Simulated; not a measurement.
**Quasi-harmonic thermodynamics of BeSe (F-43m)**

Wanted: α(T), C_P(T) and B(T) of BeSe in the quasi-harmonic approximation.

Measurements to reproduce:
- bulk modulus 92 GPa near room temperature (given in “High-Throughput Prediction of Finite-Temperature Properties using the Quasi-Harmonic Approximation”, 2016, arXiv:1603.06924)

Method: DFT RPBE, scalar-relativistic, plane waves, PAW.

The database entry behind the starting cell differs from later determinations by our own check (about 1.3 % short), so it need not match the best structure at ambient conditions.

## 1. The structure

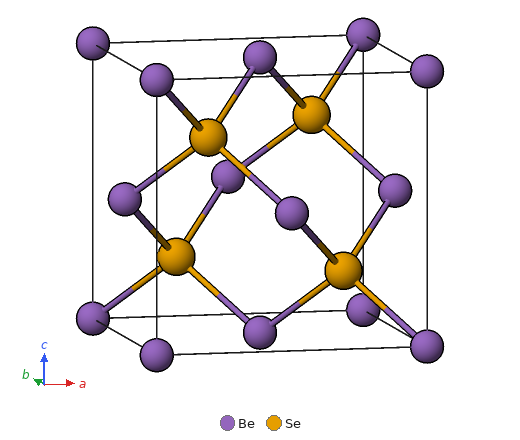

Start, viewed slightly off an axis; beryllium purple, selenium orange. This picture shows the conventional cell, with its axes. Bonds to atoms that aren't drawn are left out. Some periodic images of atoms are drawn too.

## 2. A first coarse run

A cheap single point shows whether the cell is a metal or an insulator and how far it is from rest; that sets the k-mesh and the occupations of what follows.

input.yaml reads:

```yaml
crystal:
  lattice:
    - [0.0, 2.535, 2.535]
    - [2.535, 0.0, 2.535]
    - [2.535, 2.535, 0.0]
  atoms:
    - { symbol: Be, position: [0.0, 0.0, 0.0] }
    - { symbol: Se, position: [0.25, 0.25, 0.25] }
kpoints:
  mp_grid: { grid: [6, 6, 6] }
hamiltonian:
  xc: rpbe
scf:
  occupations: { method: gaussian, width: 0.1 }
output:
  forces: true
  stress: true
  eigenvalues: true
```

Run with:

```
$ dft run input.yaml --threads 4 --pin off --max-ram 8192MiB --backend cpu --events-out ev --progress --plain --runs-dir out
```

Numbers of over 12 decimals in the logs are rounded to 6 here.

Output:

```text
Engine: dft, aarch64-unknown-linux-gnu
Pseudopotentials: kind: paw
Pseudopotential: Be, paw, valence charge 2, recommended cutoff 420 eV (normal), Be.paw
Pseudopotential: Se, paw, valence charge 16, recommended cutoff 420 eV (normal), Se.paw
Functional definition: RPBE
  parameter kappa = 0.804
  parameter beta = 0.066725
  exchange = rpbe_x(kappa = kappa, mu = beta*pi^2/3)
  correlation = pbe_c(beta = beta)
Crystal: 2 atoms, lattice volume = 32.581 Å³
Basis set: ecut = 420 eV, 609 PW (Γ), exchange–correlation on 48×48×48 points (8 copies of the dense FFT grid, shifted against one another)
Bands: 13, of which v1, the nominal top of the filled ones, is band 9 counted from 1 (8 counted from 0)
Symmetry: 24 space group operations
Space group: F-43m (ITA 216), of the structure as read, at distance tolerance 3.2e-5 Å
k-points: 16 of 216 (time reversal used)
Non-local potential: Be, projectors of the file, l = 0: 2, l = 1: 2, l = 2: 1
Non-local potential: Se, projectors of the file, l = 0: 2, l = 1: 2, l = 2: 3, l = 3: 1
PAW form: soft (Blöchl's): semilocal exchange-correlation on the pseudo side does not see the compensation charge
PAW frozen core: Be, regenerated for the run's functional, and the local potential with it (the file was generated under x = pbe(κ = 0.804, μ = 0.219515), c = pbe(β = 0.066725))
PAW frozen core: Se, regenerated for the run's functional, and the local potential with it (the file was generated under x = pbe(κ = 0.804, μ = 0.219515), c = pbe(β = 0.066725))
PAW one-centre angular grid: Be, 110 points (default); XC on 64 Gauss nodes
PAW one-centre angular grid: Se, 590 points (default); XC on 64 Gauss nodes
Initial density: superposition of atomic densities (neutral atoms: chi_scale 0, normalization atom), corrected by the library's trained network
Initial wavefunctions: pseudopotential atomic-orbital guess
Functional: x = rpbe, c = pbe(β = 0.066725)
SCF iter   1: F=—  HF=-5570.300093 eV  |F-HF|=—  |Δ(HF+E_count)|=         —  Δρ=1.72e-3  dr2=5.77e-4  ethr=1.77e-3  ⟨swp⟩=5.2  Hψ=1230  notcnv=0
preconditioner: auto → none  [insulator: Δε(μ)=2.627 eV  Ē_g=12.467 eV  σ=0.100 eV  W_gap=1.00  n_scr=8 (ndim 8)  ℏωp=18.4 eV  f_vac=0.008  D(μ)=0.00/eV (n_scr^D=0)  ε∞_Penn≈3.2]
SCF iter   2: F=—  HF=-5570.300135 eV  |F-HF|=—  |Δ(HF+E_count)|=   4.22e-5  Δρ=1.09e-3  dr2=1.99e-4  ethr=3.21e-6  ⟨swp⟩=2.0  Hψ=479  notcnv=0
SCF iter   3: F=—  HF=-5570.300179 eV  |F-HF|=—  |Δ(HF+E_count)|=   4.33e-5  Δρ=4.26e-4  dr2=2.87e-5  ethr=1.11e-6  ⟨swp⟩=2.1  Hψ=269  notcnv=0
SCF iter   4: F=—  HF=-5570.300245 eV  |F-HF|=—  |Δ(HF+E_count)|=   6.63e-5  Δρ=7.41e-5  dr2=2.68e-6  ethr=1.59e-7  ⟨swp⟩=2.0  Hψ=265  notcnv=0
iter 5 did not close the SCF: its close was put off for the readings that it lacked (scf_convergence_deferred on its scf_iter line)
SCF iter   5: F=-5570.300245 eV  HF=-5570.300245 eV  |F-HF|=6.19e-9  |Δ(HF+E_count)|=   4.30e-7  Δρ=1.17e-5  dr2=4.24e-8  ethr=1.49e-8  ⟨swp⟩=2.0  Hψ=272  notcnv=0
SCF iter   6: F=-5570.300245 eV  HF=-5570.300245 eV  |F-HF|=3.69e-10  |Δ(HF+E_count)|=   2.01e-8  Δρ=3.49e-6  dr2=4.18e-9  ethr=2.36e-10  ⟨swp⟩=2.2  Hψ=720  notcnv=0
SCF 1 converged in 6 iterations: F = -5570.300245 eV  dr2 = 4.18e-9
  greatest PAW one-centre occupation: 1.000 electrons in one spin orbital (limit 2), on the Se atom at site 1 (counted from 0), in its partial waves of l = 2
SCF converged after 6 iterations
Free energy (F): -5570.300245 eV
Harris-Foulkes:  -5570.300245 eV  (|F-HF|=3.69e-10)
Internal energy: -5570.300245 eV  (E = F + TS)
E sigma→0 (E₀):  -5570.300245 eV
Fermi energy:    8.967574 eV
--- Per-component energies (eV) ---
  E_band       = -372.716093
  E_kinetic    = 140.534551
  E_local      = -2478.657397  (includes V_loc(G=0)·N_el)
  E_nonlocal   = -593.788385
  E_hartree    = 1229.032694
  E_xc         = -124.885464
  E_vxc        = -119.890899  (∫ρ·V_xc dr)
  E_paw        = -1976.539906  (= ΣΔE_a)
  E_vpaw       = 221.019197  (= ΣTr[D̂ρ^β])
  E_aug_tail   = -0.000578  (compensation charges beyond the density's cutoff)
  E_ewald      = -1765.714693
  E_core_change = -0.281065  (= ΣΔE_core)
  E_smearing   = -0.000000  (= −TS)
  E_closure    = 0.000000  (closes the sum)
  Σ components = -5570.300245   (vs F -5570.300245, Δ=0.00e0)
--- Forces (eV/Å), atoms counted from 1 ---
  atom   1  Be     0.00000000    -0.00000000    -0.00000000
  atom   2  Se    -0.00000000     0.00000000     0.00000000
  max |Σ_I F_I| component: 3.59e-16 eV/Å
--- Stress (GPa, compression-positive) ---
        7.581903       0.000000      -0.000000
        0.000000       7.581903       0.000000
       -0.000000       0.000000       7.581903
  P = ⅓ Tr σ = 7.5819 GPa (75.819 kbar)
--- Band table (eV; the first three rows and the last of 16) ---
  k-point 0: bands = [... 5 lower, -6.4160, 7.6488, 7.6488, 7.6488, 12.4813, 12.7078, 12.7078, 12.7078]
  k-point 1: bands = [... 5 lower, -6.1295, 5.5667, 7.2821, 7.2821, 12.4364, 13.2935, 13.2935, 14.8829]
  k-point 2: bands = [... 5 lower, -5.4241, 2.8686, 6.7317, 6.7317, 12.2847, 13.7547, 13.7547, 17.4782]
  k-point 15: bands = [... 5 lower, -4.4265, 2.7599, 4.0468, 4.3182, 12.3489, 13.6848, 16.8736, 17.5857]
```

Elapsed: 0.35 s, on 4 threads of Arm Neoverse V2, shared host; peak memory 0.27 GiB.

The column dr2 measures how far the density is from self-consistency, as an energy; F and HF (Harris–Foulkes) agree once it is small.

A gap read on the k-mesh alone can miss the band edges.

Numbers from this step:

```
pressure          : 7.582 GPa
gap on the k-mesh : 2.638 eV
volume per atom   : 16.29 Å³
```

The start is under 7.6 GPa at this level and looks like an insulator or semiconductor on this mesh.

## 3. Relaxation

Phonons are second derivatives about a minimum, so cell and atoms are relaxed first, inside the symmetry of the start.

input.yaml, the sections that differ from step 2:

```yaml
kpoints:
  mp_grid: { grid: [8, 8, 8] }
scf:
  occupations: { method: gaussian, width: 0.02 }
relax:
  adjacent_minimum: "off"
  f_tol: 0.005
  max_steps: 80
  cell: { stress_tol: 0.05 }
# crystal, hamiltonian, output: as in step 2
```

Output:

```text
[...]
Crystal: 2 atoms, lattice volume = 32.581 Å³
Basis set: ecut = 420 eV, 609 PW (Γ), exchange–correlation on 48×48×48 points (8 copies of the dense FFT grid, shifted against one another)
Bands: 13, of which v1, the nominal top of the filled ones, is band 9 counted from 1 (8 counted from 0)
Symmetry: 24 space group operations
[...]
k-points: 29 of 512 (time reversal used)
[...]
SCF iter   1: F=—  HF=-5570.304216 eV  |F-HF|=—  |Δ(HF+E_count)|=         —  Δρ=1.71e-3  dr2=5.22e-4  ethr=1.77e-3  ⟨swp⟩=6.3  Hψ=2372  notcnv=0
[...]
SCF iter   6: F=-5570.304389 eV  HF=-5570.304389 eV  |F-HF|=6.42e-10  |Δ(HF+E_count)|=   1.71e-8  Δρ=2.65e-6  dr2=2.41e-9  ethr=2.23e-10  ⟨swp⟩=2.3  Hψ=1276  notcnv=0
SCF 1 converged in 6 iterations: F = -5570.304389 eV  dr2 = 2.41e-9
[...]
relax step   1: F+E_penalty+E_count = -5570.30438904 eV  Δ(F+E_penalty+E_count) = +0.000e0 eV  max|allowed force component| = 1.723e-16 eV/Å  Δτ_max = 0.0000 Å  P = +7.537 GPa  Ω = 32.581 Å³  (6 SCF iters, dr2 threshold 1.00e-7 eV, accepted)
Crystal: 2 atoms, lattice volume = 34.838 Å³
Basis set: ecut = 420 eV, 701 PW (Γ), exchange–correlation on 48×48×48 points (8 copies of the dense FFT grid, shifted against one another)
[...]
iter 1 solved again at ethr=6.25e-5 eV; its pass at ethr=3.10e-3 eV (dr2=1.13e-2 eV) is discarded
[...]
SCF iter   6: F=-5570.366893 eV  HF=-5570.366893 eV  |F-HF|=4.71e-9  |Δ(HF+E_count)|=   1.17e-6  Δρ=2.43e-6  dr2=1.45e-9  ethr=1.11e-9  ⟨swp⟩=6.8  Hψ=1908  notcnv=0
SCF 2 converged in 6 iterations: F = -5570.366893 eV  dr2 = 1.45e-9
relax step   2: F+E_penalty+E_count = -5570.36689347 eV  Δ(F+E_penalty+E_count) = -6.250e-2 eV  max|allowed force component| = 6.859e-17 eV/Å  Δτ_max = 0.0000 Å  P = +1.670 GPa  Ω = 34.838 Å³  energy of the carried Pulay correction = -1.896e-4 eV  (6 SCF iters, dr2 threshold 2.00e-7 eV, accepted)
Crystal: 2 atoms, lattice volume = 35.538 Å³
Basis set: ecut = 420 eV, 725 PW (Γ), exchange–correlation on 48×48×48 points (8 copies of the dense FFT grid, shifted against one another)
[...]
SCF iter   5: F=-5570.370854 eV  HF=-5570.370854 eV  |F-HF|=1.09e-7  |Δ(HF+E_count)|=   7.24e-7  Δρ=1.25e-5  dr2=3.92e-8  ethr=1.11e-9  ⟨swp⟩=6.5  Hψ=1951  notcnv=0
SCF 3 converged in 5 iterations: F = -5570.370854 eV  dr2 = 3.92e-8
relax step   3: F+E_penalty+E_count = -5570.37085399 eV  Δ(F+E_penalty+E_count) = -3.961e-3 eV  max|allowed force component| = 8.327e-17 eV/Å  Δτ_max = 0.0000 Å  P = +0.191 GPa  Ω = 35.538 Å³  energy of the carried Pulay correction = -2.459e-4 eV  (5 SCF iters, dr2 threshold 2.00e-7 eV, accepted)
[...]
relax step   4: F+E_penalty+E_count = -5570.37090378 eV  Δ(F+E_penalty+E_count) = -4.979e-5 eV  max|allowed force component| = 7.271e-17 eV/Å  Δτ_max = 0.0000 Å  P = +0.006 GPa  Ω = 35.631 Å³  energy of the carried Pulay correction = -2.532e-4 eV  (3 SCF iters, dr2 threshold 9.07e-8 eV, accepted)
Basis set: ecut = 420 eV, 725 PW (Γ), exchange–correlation on 50×50×50 points (8 copies of the dense FFT grid, shifted against one another)
[...]
SCF iter   8: F=-5570.371230 eV  HF=-5570.371230 eV  |F-HF|=5.46e-12  |Δ(HF+E_count)|=  8.00e-11  Δρ=6.37e-8  dr2=2.61e-12  ethr=1.00e-12  ⟨swp⟩=5.0  Hψ=1377  notcnv=0
SCF 5 converged in 8 iterations: F = -5570.371230 eV  dr2 = 2.61e-12
relax step   5: F+E_penalty+E_count = -5570.37122980 eV  Δ(F+E_penalty+E_count) = -3.260e-4 eV  max|allowed force component| = 6.946e-17 eV/Å  Δτ_max = 0.0000 Å  P = +0.014 GPa  Ω = 35.631 Å³  stress off target by 1.44e-2 GPa  SCF on the basis re-selected at this cell (its energy is not comparable with the rows above)  (8 SCF iters)
basis re-selected at this cell: Δ(F+E_penalty+E_count) = -3.260e-4 eV, ΔP = +0.008 GPa vs the last step (what re-selecting the basis moved, of the pressure what is left beyond the Pulay correction that the steps carried, after the strain that the cell walked since its last selection, with what the two solves' SCF thresholds leave and, on support functions, any second-order correction that the steps lacked; it is no measure of the basis error at this ecutwfc). The dense FFT grid was sized anew with the basis: this SCF ran on 25×25×25 points, the steps before it on 24×24×24, so part of this shift can come from that change (see relax.cell in the input reference). [rest of the remark cut]
SCF converged after 8 iterations
Free energy (F): -5570.371230 eV
[...]
Internal energy: -5570.371230 eV  (E = F + TS)
E sigma→0 (E₀):  -5570.371230 eV
Fermi energy:    7.898306 eV
[...]
--- Stress (GPa, compression-positive) ---
        0.014375      -0.000000       0.000000
       -0.000000       0.014375       0.000000
        0.000000       0.000000       0.014375
  P = ⅓ Tr σ = 0.0144 GPa (0.144 kbar)
--- Band table (eV; the first three rows and the last of 29) ---
  k-point 0: bands = [... 5 lower, -7.0057, 6.4767, 6.4767, 6.4767, 10.6490, 11.5507, 11.5507, 11.5507]
  k-point 1: bands = [... 5 lower, -6.8630, 5.2345, 6.2829, 6.2829, 10.9792, 11.8785, 11.8785, 12.4882]
  k-point 2: bands = [... 5 lower, -6.4770, 3.2542, 5.8971, 5.8971, 10.9043, 12.4054, 12.4054, 14.6115]
  k-point 28: bands = [... 5 lower, -5.3258, 2.2514, 2.9384, 3.4263, 12.6771, 13.5420, 13.9583, 14.2625]
--- Relaxed structure (4 steps of the walk, 4 accepted, 1 SCFs on fresh bases) ---
  F+E_penalty+E_count = -5570.37122980 eV   max|allowed force component| = 6.946e-17 eV/Å   (the final SCF, on the basis selected at the relaxed cell)
  cell:  # Å, volume = 35.6305 Å³
    - [0, 2.611745, 2.611745]
    - [2.611745, 0, 2.611745]
    - [2.611745, 2.611745, 0]
  atoms:
    - { symbol: Be, position: [0, 0, 0] }
    - { symbol: Se, position: [0.25, 0.25, 0.25] }
```

Elapsed: 2 s, on 4 threads; peak memory 0.32 GiB.

The steps of the relaxation:

```
step  energy less that of the first step (eV)  largest force component (eV/Å)  pressure (GPa)  volume (Å³)
   1                                   0.0000                          0.0000            7.54        32.58
   2                                  -0.0625                          0.0000            1.67        34.84
   3                                  -0.0665                          0.0000            0.19        35.54
   4                                  -0.0665                          0.0000            0.01        35.63
  5*                                  -0.0668                          0.0000            0.01        35.63
```

Relaxation steps marked * repeat the geometry before them on a plane-wave basis chosen anew for their cell, so energy and pressure can jump there.

Forces are held to the 24 operations that the run works with; a distortion that breaks them can't arise in this run.

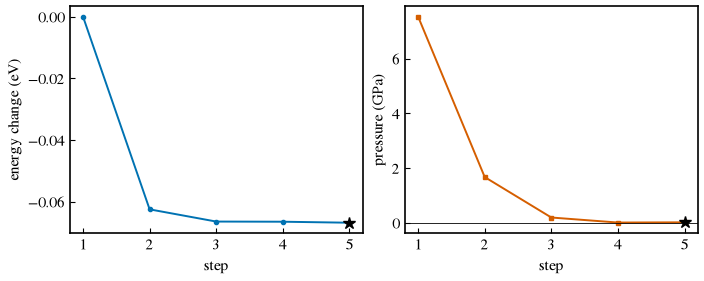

Energy and pressure along the relaxation. Stars mark steps on a basis chosen anew.

```csv
"conventional cell, symmetrised",before,after,change
a (Å),5.070,5.223,+3.0 %
b (Å),5.070,5.223,+3.0 %
c (Å),5.070,5.223,+3.0 %
volume (Å³/atom),16.29,17.82,+9.4 %
```

The relaxed structure:

```cif
data_structure
_symmetry_space_group_name_H-M 'P 1'
_symmetry_Int_Tables_number 1
_cell_length_a 3.6936
_cell_length_b 3.6936
_cell_length_c 3.6936
_cell_angle_alpha 60.000
_cell_angle_beta 60.000
_cell_angle_gamma 60.000
_cell_volume 35.63
loop_
_atom_site_label
_atom_site_type_symbol
_atom_site_fract_x
_atom_site_fract_y
_atom_site_fract_z
_atom_site_occupancy
Be1 Be 0.00000 0.00000 0.00000 1
Se2 Se 0.25000 0.25000 0.25000 1
```

Numbers from this step:

```yaml
pressure: 0.01438 GPa
gap_on_the_k_mesh: 2.843 eV
volume_per_atom: 17.82 Å³
```

The relaxation ends with a pressure of 0.01 GPa.

## 4. A second relaxation

The relaxation is run once more from where the first one ended, as the script does after a large change of volume or of the gap, with mesh and occupations reviewed.

input.yaml, the sections that differ from step 3:

```yaml
crystal:
  lattice:
    - [0.0, 2.6117445807, 2.6117445807]
    - [2.6117445807, 0.0, 2.6117445807]
    - [2.6117445807, 2.6117445807, 0.0]
  atoms:
    - { symbol: Be, position: [0.0, 0.0, 0.0] }
    - { symbol: Se, position: [0.25, 0.25, 0.25] }
output:
  forces: true
  stress: true
  eigenvalues: true
  write_density: true
  write_potential: true
  elf: true
  volumetric_format: npy
# kpoints, hamiltonian, scf, relax: as in step 3
```

Output:

```text
[...]
Crystal: 2 atoms, lattice volume = 35.631 Å³
Basis set: ecut = 420 eV, 725 PW (Γ), exchange–correlation on 50×50×50 points (8 copies of the dense FFT grid, shifted against one another)
Bands: 13, of which v1, the nominal top of the filled ones, is band 9 counted from 1 (8 counted from 0)
Symmetry: 24 space group operations
[...]
k-points: 29 of 512 (time reversal used)
[...]
SCF iter   1: F=—  HF=-5570.370863 eV  |F-HF|=—  |Δ(HF+E_count)|=         —  Δρ=1.66e-3  dr2=5.38e-4  ethr=1.77e-3  ⟨swp⟩=6.5  Hψ=2324  notcnv=0
[...]
SCF iter   6: F=-5570.371230 eV  HF=-5570.371230 eV  |F-HF|=1.28e-9  |Δ(HF+E_count)|=   2.40e-8  Δρ=1.11e-6  dr2=3.54e-10  ethr=2.60e-10  ⟨swp⟩=4.9  Hψ=1860  notcnv=0
SCF 1 converged in 6 iterations: F = -5570.371230 eV  dr2 = 3.54e-10
[...]
relax step   1: F+E_penalty+E_count = -5570.37122980 eV  Δ(F+E_penalty+E_count) = +0.000e0 eV  max|allowed force component| = 1.382e-16 eV/Å  Δτ_max = 0.0000 Å  P = +0.014 GPa  Ω = 35.631 Å³  (6 SCF iters, dr2 threshold 1.00e-7 eV, accepted)
[...]
SCF iter   1: F=—  HF=-5570.371185 eV  |F-HF|=—  |Δ(HF+E_count)|=         —  Δρ=1.69e-6  dr2=5.80e-10  ethr=6.22e-7  ⟨swp⟩=2.0  Hψ=3144  notcnv=0
eigensolver tolerance schedule: the retry pair's looser diagonalisation over-reported the residual by 193051.38 of it (diagonalisation noise at an unbounded share of the residual, at the tolerance the schedule requests for it); recorded, not acted on — ethr = c·dr2/N_el stays at c = 1.0e-1
[...]
SCF iter   2: F=—  HF=-5570.371230 eV  |F-HF|=—  |Δ(HF+E_count)|=   4.52e-5  Δρ=7.22e-7  dr2=1.43e-10  ethr=3.22e-12  ⟨swp⟩=3.4  Hψ=851  notcnv=0
[...]
SCF iter   4: F=-5570.371230 eV  HF=-5570.371230 eV  |F-HF|=1.09e-11  |Δ(HF+E_count)|=  9.09e-11  Δρ=9.92e-8  dr2=2.74e-12  ethr=1.00e-12  ⟨swp⟩=5.0  Hψ=1376  notcnv=0
SCF 2 converged in 4 iterations: F = -5570.371230 eV  dr2 = 2.74e-12
relax step   2: F+E_penalty+E_count = -5570.37122980 eV  Δ(F+E_penalty+E_count) = -1.022e-9 eV  max|allowed force component| = 1.567e-16 eV/Å  Δτ_max = 0.0000 Å  P = +0.014 GPa  Ω = 35.631 Å³  stress off target by 1.44e-2 GPa  SCF on the basis re-selected at this cell (its energy is not comparable with the rows above)  (4 SCF iters)
[...]
SCF converged after 4 iterations
Free energy (F): -5570.371230 eV
[...]
Internal energy: -5570.371230 eV  (E = F + TS)
E sigma→0 (E₀):  -5570.371230 eV
Fermi energy:    7.898300 eV
[...]
--- Stress (GPa, compression-positive) ---
        0.014390      -0.000000      -0.000000
        0.000000       0.014390       0.000000
        0.000000       0.000000       0.014390
  P = ⅓ Tr σ = 0.0144 GPa (0.144 kbar)
--- Band table (eV; the first three rows and the last of 29) ---
  k-point 0: bands = [... 5 lower, -7.0058, 6.4767, 6.4767, 6.4767, 10.6490, 11.5507, 11.5507, 11.5507]
  k-point 1: bands = [... 5 lower, -6.8630, 5.2345, 6.2829, 6.2829, 10.9791, 11.8785, 11.8785, 12.4882]
  k-point 2: bands = [... 5 lower, -6.4770, 3.2542, 5.8971, 5.8971, 10.9043, 12.4054, 12.4054, 14.6115]
  k-point 28: bands = [... 5 lower, -5.3259, 2.2514, 2.9384, 3.4263, 12.6770, 13.5420, 13.9583, 14.2625]
--- Relaxed structure (1 steps of the walk, 1 accepted, 1 SCFs on fresh bases) ---
[...]
cell:  # Å, volume = 35.6305 Å³
    - [0.0, 2.6117445807, 2.6117445807]
    - [2.6117445807, 0.0, 2.6117445807]
    - [2.6117445807, 2.6117445807, 0.0]
  atoms:
    - { symbol: Be, position: [0.0, 0.0, 0.0] }
    - { symbol: Se, position: [0.25, 0.25, 0.25] }
```

The job ended after 1 s (4 threads; peak memory 0.32 GiB).

Little changed from the start: no atom moved by 0.005 Å and no cell edge by 0.1 %.

Numbers from this step:

```yaml
pressure: 0.01439 GPa
```

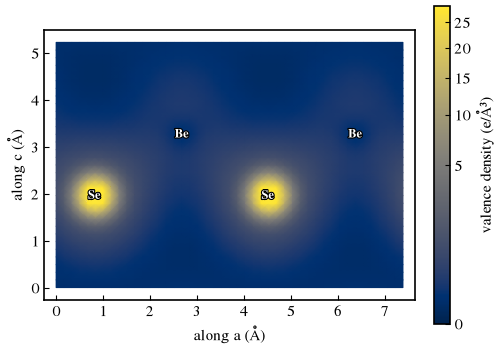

Valence density in the ac plane of a cell with a along [110], b along [-110] and c along [001] of the cube at fractional y = 0.000, with atoms of Be and Se within 0.2 Å of it. It is the smooth field of the valence electrons, not physical close to the nuclei. The map starts off the cell's origin, so that atoms lie inside it. The colour scale is stretched toward low values.

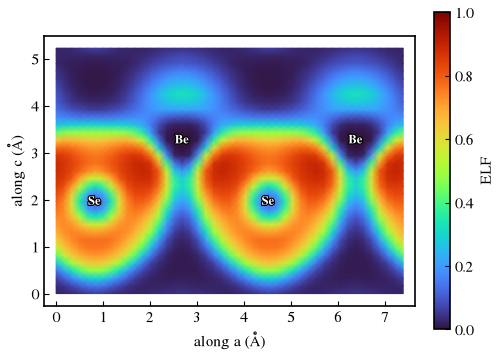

ELF in the ac plane of a cell with a along [110], b along [-110] and c along [001] of the cube at fractional y = 0.000, with atoms of Be and Se within 0.2 Å of it. It is the smooth field of the valence electrons, not physical close to the nuclei. The map starts off the cell's origin, so that atoms lie inside it.

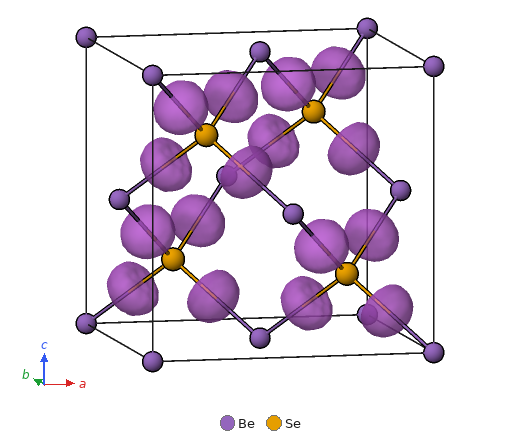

Surface of ELF = 0.82. Bonds to atoms that aren't drawn are left out.

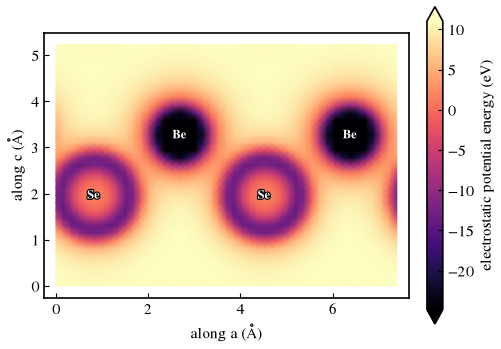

Electrostatic potential energy in the ac plane of a cell with a along [110], b along [-110] and c along [001] of the cube at fractional y = 0.000, with atoms of Be and Se within 0.2 Å of it. With pseudopotentials it is smooth inside the atoms' cores, unlike the true potential. The map starts off the cell's origin, so that atoms lie inside it.

[end of part 1 of 3]

[Logs are printed without paths, hosts, clocks, repeated set-up lines and the standing remarks that a program may print on its own settings, such as how far it seeks lower states.]

[Hosts, paths, dates, database ids (printed as entryN), source tags and the programs' standing remarks are cut or masked in the printed files.]

[A step with changed settings may run another functional than the one named; its input shows which.]
